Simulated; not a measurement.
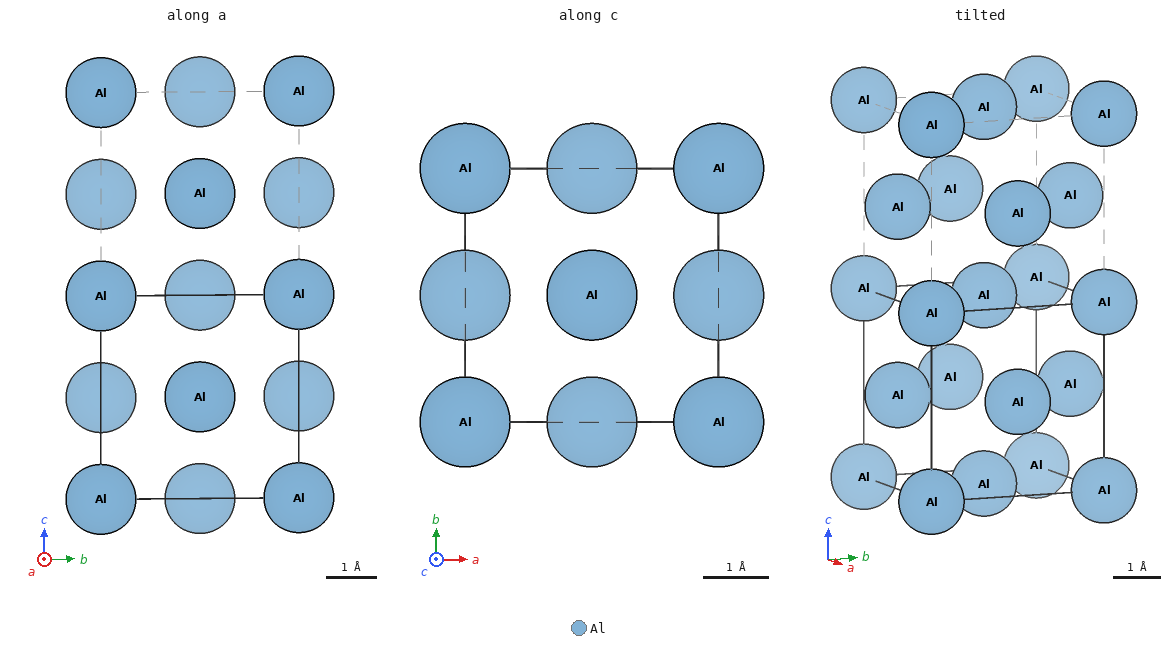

Shown here is a spheres-only view of the crystal, taken along the a axis, along the c axis and slightly off an axis. A block of 1×1×2 cells is shown, with one drawn cell (a repeat of the simulation cell) in solid outline. Cell: a = 3.961 Å, b = 3.961 Å, c = 4.069 Å, α = 89.53°, β = 90.00°, γ = 90.00°.

The element is aluminium. Strictly the space group is C2/m (No. 12, within 0.01 Å). It is a distorted form of a face-centred cubic structure, space group Fm-3m (No. 225) within 0.25 Å: face-centred cubic (Cu type). The cell holds four atoms. Al is surrounded by twelve Al in a cuboctahedral arrangement at about 2.8 to 2.9 Å.

Origin of the cell: a structure as deposited in the Crystallography Open Database. The cell was then strained or its atoms displaced on purpose. The program was used for an electronic-structure calculation on it.

The PBEsol single point behind this needed 4.5 s (wall time) on one thread (processor not recorded). The program was a development build.
